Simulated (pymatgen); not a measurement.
# X-ray and neutron powder patterns of Li₂In

Li₂In in the orthorhombic space group Cmcm; a = 4.693 Å, b = 10.060 Å and c = 4.680 Å (computed by DFT). The two patterns below are simulations from the same structure, for Cu Kα₁ radiation (1.5406 Å) and neutrons of 1.909 Å (without magnetic scattering). The axis d doesn’t depend on the wavelength, so lines of the same planes stand at the same place.

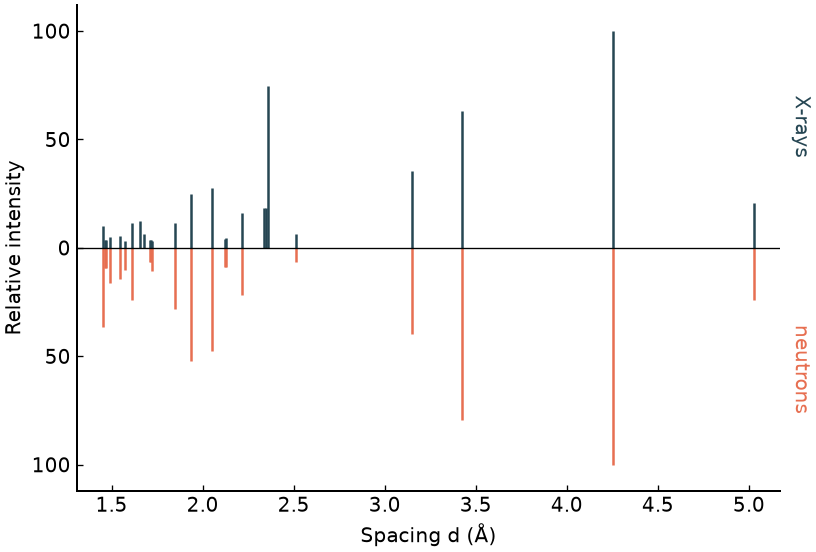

(110), at d = 4.253 Å, is the strongest line with both in the range shown. (221) goes from 25 % with X-rays to 52 % with neutrons. X-rays scatter from electrons, so In with 49 of them outweighs Li with 3, and the atoms' scattering falls off towards small d. Neutrons scatter from nuclei, without such a fall-off, and with scattering lengths that have nothing to do with the number of electrons: 4.1 fm for In and −1.9 fm for Li. The negative sign of Li means a phase opposite to that of the other nuclei. The X-ray pattern was computed with the atoms at rest, the neutron pattern with B factors of 0.6 to 1.1 Å². Both patterns are scaled to their strongest line in the range shown; lines under about 1 % are missing. Whether Li₂In takes this structure at room conditions isn't tested here.

Wall times of the underlying runs (pymatgen, Li2In), all on 1 thread of Arm Neoverse V2, shared host:

| run | wall time |
| --- | --- |
| X-ray powder pattern | 1.3 s |
| neutron powder pattern | 1.3 s |
